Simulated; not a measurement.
## C2H2: single-point calculation

System: C2H2.
Method: RKS PBE-D4/def2-TZVPP.

The geometry is a minimum found at another level. The geometry comes from this level: PBE0-D4/def2-TZVP.

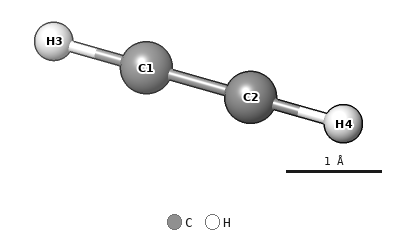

Fig. 1: The structure as given in the input (ball-and-stick view, seen at an oblique angle; atoms are numbered from 1 in the order of the input). Bond lengths as drawn: C–C 1.20 Å and C–H 1.06 Å.

### Input file
```yaml
crystal:
  periodic: [false, false, false]
  atoms:
    - {symbol: C, position_ang: [0.155539, -0.542087, 0.200394]}
    - {symbol: C, position_ang: [-0.155544, 0.542081, -0.200394]}
    - {symbol: H, position_ang: [0.432220, -1.506459, 0.556921]}
    - {symbol: H, position_ang: [-0.432214, 1.506456, -0.556922]}
basis:
  gaussian: {orbitals: def2-TZVPP}
hamiltonian: {xc: pbe, dispersion: d4}
```

Run on 2 threads of Arm Neoverse V1, 95 GiB of memory available, shared host.

Command:
```bash
dft run in.yaml --threads 2 --pin off --events-out ev --progress --plain --max-ram 4352MiB
```

### Log
```
Functional definition: PBE
  name "PBE"
  cite "Perdew, Burke & Ernzerhof, Phys. Rev. Lett. 77, 3865 (1996) doi:10.1103/PhysRevLett.77.3865"
  parent pbe
  parameter kappa = 0.804
  parameter beta = 0.06672455060314922
  exchange = pbe_x(kappa = kappa, mu = beta*pi^2/3)
  correlation = pbe_c(beta = beta)
478 factors; their error is unknown
mean field evaluation 1: about -2095.9021 eV, gradient 5.0e1 eV
mean field evaluation 2: about -2090.3628 eV, gradient 6.6e1 eV
mean field evaluation 4: about -2102.1427 eV, gradient 4.8e-1 eV
mean field evaluation 8: about -2102.1338 eV, gradient 4.8e-3 eV
mean field -2102.13384608 eV, -77.2519939659 hartree, gradient 4.7e-5 eV, S^2 0.000000; 0 other end points of the search recorded, 0 dependent functions left out
reference -2102.13387394 eV, -77.2519949898 hartree; 7, 7 occupied and 83, 83 virtual orbitals, 478 factors
Total energy: -2102.16348037 eV, -77.2530830059 hartree
```

### Summary

```tsv
quantity	value
outcome	converged
total energy	−2102.1635 eV
mean-field energy	−2102.1339 eV
dispersion energy	−0.0296 eV
SCF solution under orbital rotations	stable
peak memory	0.08 GiB
```

Run time: the PBE-D4/def2-TZVPP run behind this (4 atoms in its input) took 0.4 s on 2 threads of Arm Neoverse V1. The machine was shared, and the program was a development build.
